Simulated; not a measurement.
# How NMR lines of LiVPO₄F move with temperature

LiVPO₄F in the triclinic space group P1̄. Its V ions each carry a spin of 1, and some of their spin density reaches the other nuclei. That density was computed with PBEsol (U = 3.25 eV on V), relaxed atoms and all moments parallel, and scaled down to the polarisation that a field gives above the ordering temperature, as S(S + 1)/(T − θ), with θ set to zero, which leaves the size of the shifts rough.

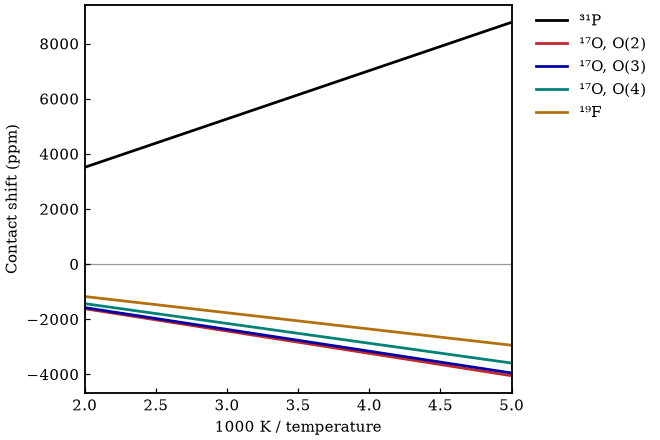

Of the nuclei drawn, P shifts most, from 7980 ppm at 220 K to 3660 ppm at 480 K. Nearest V atoms: one at 1.98 Å from O(2); one at 1.97 Å from O(3); one at 2.01 Å from O(4). With θ = 0 the plot gives straight lines through the origin (Curie's law). Where the moments couple, real lines miss it. Li is not drawn. Where the shift is negative, as on O(2), O(3), O(4) and F, the spin density at the nucleus points against the moments. A line that moves so with temperature is how one tells a paramagnetic shift from an ordinary chemical shift, which hardly moves. Orbital shifts and those from an anisotropic g aren't included. The moment is taken as spin alone, though V in this state can carry an orbital part.

Measured cost: 66 s on 4 threads of Arm Neoverse V2, shared host (SCF and fields at the nuclei, PBEsol+U, spin-polarised, LiVPO4F, 16 atoms, k-mesh 5×5×4, cutoff 420 eV).
